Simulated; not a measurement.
## Ag2S (P2_1/c): a many-body input that goes wrong, and its mend

A first try at the G0W0 gap of Ag2S (P2_1/c), what the program said, and an input that works.

Program: an electronic-structure code. Level of theory: G0W0 on LDA, plane waves, PAW. Results are calculated unless marked as measured.

In doubt: one-shot GW on d or f shells is unsure, so the values of those runs are not to be relied on.

## 1. Set-up

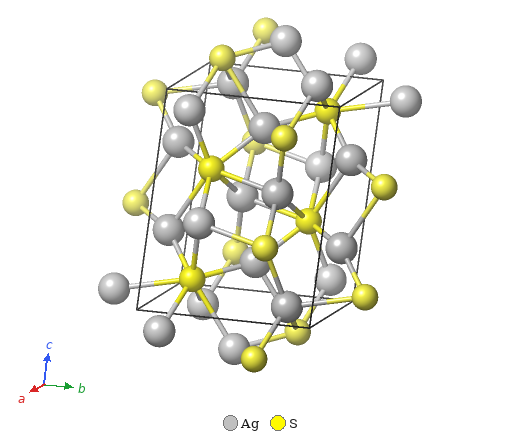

The cell as given, slightly off an axis (silver light grey, sulfur yellow). Some periodic images of atoms are drawn too.

The cell and positions come from the Crystallography Open Database and are kept as given unless a step says otherwise. The default PAW set here is soft_2. Its files were made with PBE.

## 2. First try

The input, input.yaml:

```yaml
crystal:
  lattice:
    - [4.231, 0.0, 0.0]
    - [0.0, 6.93, 0.0]
    - [-2.9302236439, 0.0, 7.7552644279]
  atoms:
    - { symbol: Ag, position: [0.4562, 0.9831, 0.6925] }
    - { symbol: Ag, position: [0.5438, 0.4831, 0.8075] }
    - { symbol: Ag, position: [0.5438, 0.0169, 0.3075] }
    - { symbol: Ag, position: [0.4562, 0.5169, 0.1925] }
    - { symbol: Ag, position: [0.8535, 0.6787, 0.5638] }
    - { symbol: Ag, position: [0.1465, 0.1787, 0.9362] }
    - { symbol: Ag, position: [0.1465, 0.3213, 0.4362] }
    - { symbol: Ag, position: [0.8535, 0.8213, 0.0638] }
    - { symbol: S, position: [0.2388, 0.762, 0.8694] }
    - { symbol: S, position: [0.7612, 0.262, 0.6306] }
    - { symbol: S, position: [0.7612, 0.238, 0.1306] }
    - { symbol: S, position: [0.2388, 0.738, 0.3694] }
kpoints:
  mp_grid: { grid: [4, 2, 2] }
hamiltonian:
  xc: lda
scf:
  occupations: { method: fixed }
gw:
  n_empty_bands: 4
  ecut_chi: 60
  qp_bands: [v1, c9]
  qp_kpoints: band_edges
  screening: { model: contour_deformation }
```

Command:

```sh
$ dft run input.yaml --threads 3 --pin off --max-ram 92160MiB --backend cpu --events-out ev --progress --plain --runs-dir out
```

Numbers of over 12 decimals in the logs are rounded to 6 here.

Log:

```text
Error: invalid value for `gw.qp_bands`: [v1, c9] must end among the 92 bands that are solved (gw.n_empty_bands), of which c4 is the highest
```

Elapsed: 0.14 s, on 3 threads of AMD EPYC 7R13 (Zen 3), shared host; peak memory 0.11 GiB.

**What went wrong?**

The program refused the input before any cycle.

The program's message: “Error: invalid value for `gw.qp_bands`: [v1, c9] must end among the 92 bands that are solved (gw.n_empty_bands), of which c4 is the highest”

The fault: window above the summed bands. Levels can be corrected only among the bands that are solved.

## 3. A better input

Now the one-shot GW correction: screening in the RPA, then the self-energy of the levels asked for.

Changes to input.yaml since step 2:

```diff
@@ -25,5 +25,5 @@
 gw:
-  n_empty_bands: 4
-  ecut_chi: 60
-  qp_bands: [v1, c9]
+  n_empty_bands: 171
+  ecut_chi: 48
+  qp_bands: [v4, c4]
   qp_kpoints: band_edges
```

Command:

```sh
$ dft run input.yaml --threads 3 --pin off --max-ram 92160MiB --backend cuda --events-out ev --progress --plain --runs-dir out --devices 1 --max-vram 13GiB
```

Log:

```text
GPUs: using 1 of 1 available (devices: 1).
[...]
device memory: the entry about to start is reckoned to put 4.6 GiB on a device that reports 28.2 GiB free (of which the cap on the GPU budget leaves the run 13.0 GiB)
GPU FFT provider: cuFFT
GPU libraries: cuBLAS 13.8.2, cuFFT 12.4.0, cuSOLVER 12.3.4
Crystal: 12 atoms, lattice volume = 227.391 Å³
Basis set: ecut = 420 eV, 4439 PW (Γ)
Bands: 106, of which v1, the nominal top of the filled ones, is band 88 counted from 1 (87 counted from 0)
Symmetry: 4 space group operations
[...]
k-points: 12 of 16
[...]
GPU buffer pool allocated for 86400 grid points (all kernels)
GPU transforms: local potential and band sums: pruned to the plane-wave sphere, on 30×48×60
[...]
SCF iter   1: F=—  HF=-63142.806910 eV  |F-HF|=—  |Δ(HF+E_count)|=         —  Δρ=1.24e-2  dr2=3.24e-1  ethr=1.77e-3  ⟨swp⟩=4.2  Hψ=3539  notcnv=0  defer=177
[...]
0    85     10.9912   -24.4014     3.3578   -21.2644  0.7290    11.2103    11.2120  root
     0    86     11.1481   -26.4359     3.6558   -22.9916  0.7334    11.3601    11.3596  root
     0    87     11.6108   -26.0753     3.3153   -23.0236  0.7370    11.8722    11.8744  root
     0    88     11.7021   -25.4582     3.1790   -22.5647  0.7369    11.9852    11.9877  root
     0    89     12.3007   -20.3978    -1.1761   -22.2173  0.7502    12.9552    12.9442  root
     0    90     12.5837   -11.2782    -3.1668   -15.1823  0.7697    13.3353    13.3210  root
     0    91     14.0798   -10.3836    -3.4512   -14.5486  0.7629    14.8084    14.7934  root
     0    92     14.5540   -12.4678    -3.7045   -17.0565  0.7568    15.4575    15.4382  root
[...]
11    89     13.9360   -10.7578    -3.5418   -15.0906  0.7594    14.7426    14.7270  root
    11    90     13.9360   -10.7578    -3.5418   -15.0906  0.7594    14.7426    14.7270  root
    11    91     14.5671   -11.2588    -3.5570   -15.5822  0.7591    15.3496    15.3335  root
    11    92     14.5671   -11.2588    -3.5570   -15.5822  0.7591    15.3496    15.3335  root
[key lines of the parts left out:]
SCF converged after 8 iterations
Free energy (F): -63142.710619 eV
Fermi energy:    11.702115 eV
```

Run time: 18 s. Hardware: 1 × NVIDIA H100 80GB HBM3 (shared by 6 runs) with 3 threads; peak memory 1.5 GiB.

Numbers from this step:

```yaml
bands_summed: 259
rpa_eps_infinity_on_this_mesh_eigenvalues: 15.94, 17.00, 24.19
plane_waves_in_the_screening_matrix: 173
q_points_in_the_mesh: 16
g0w0_gap_on_the_mesh: 0.9565 eV
k_of_the_valence_top: 0, 0, 0
k_of_the_conduction_bottom: 0, 0, 0
starting_gap_on_the_mesh: 0.5986 eV
z_at_the_valence_top: 0.7369
z_at_the_conduction_bottom: 0.7502
least_direct_g0w0_gap_on_the_computed_points: 0.9565 eV
```

The gap on the mesh goes from 0.60 eV to 0.96 eV, a correction of +0.36 eV. Between the two edge states, bare exchange in place of the xc potential would open the gap by 4.71 eV, and correlation takes back 4.36 eV.

## 4. Summary of results

* first try: refused after 0.14 s
* better run: G0W0 gap on the mesh 0.96 eV (4×2×2 mesh, 171 empty bands, screening to 48 eV)

The second run differs in: empty bands, screening cutoff (eV) and levels asked. Bands and cutoff are finite, so the gap is not at the basis limit. The miss can reach some tenths of an eV and take either sign; the mesh is an error of its own. The 4×2×2 mesh is coarse for this cell (its supercell is 14 Å along the shortest edge). The RPA ε∞ on it, from the LDA start, is 15.94, 17.00 and 24.19; such meshes misread the long-range screening, most where the gap is narrow. The many-body steps are scalar-relativistic: spin-orbit coupling is not in them.

[Paths, hosts, dates, memory and timing lines, banners, echoed tables and standing remarks are left out of the program output.]

[Logs are printed without paths, hosts, clocks, repeated set-up lines and the standing remarks that a program may print on its own settings, such as how far it seeks lower states.]

[Runs of the session that timed out or met a known fault of the program may be left out.]

[Cells called generated may have been cut or substituted from an entry of the Crystallography Open Database or the Materials Project.]

[Hosts, paths, dates, database ids (printed as entryN), source tags and the programs' standing remarks are cut or masked in the printed files.]
